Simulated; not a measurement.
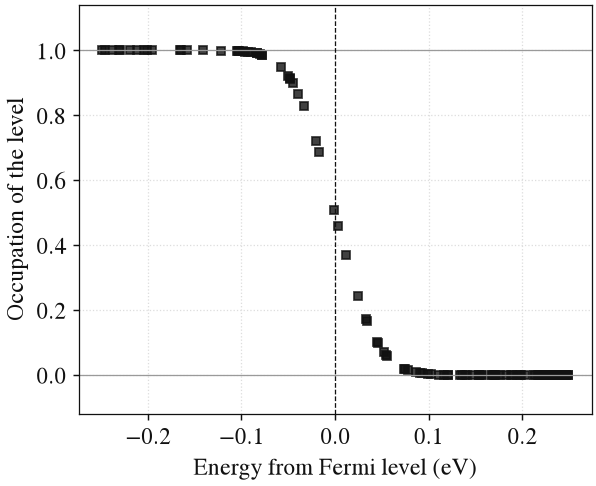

Occupations of the one-electron levels of the k mesh against their energy, from a run on CeB₂Rh₃, space group P6/mmm (No. 191), 6 atoms in the cell, with the program.

**Which smearing scheme was used (Fermi-Dirac, Gaussian, Methfessel-Paxton or cold), and about what width?**

Gaussian smearing with a width of 0.05 eV. The occupations stay between 0 and 1 and die off fast, as an error function; the slope at the Fermi level is 1/(√π × width).

Cost: the run behind this (6 atoms in its input) took 53 s of wall time on 4 threads of Intel Xeon 6975P-C (Granite Rapids), with a peak memory of 1.3 GiB. The host was shared with other jobs. The program was a development build.
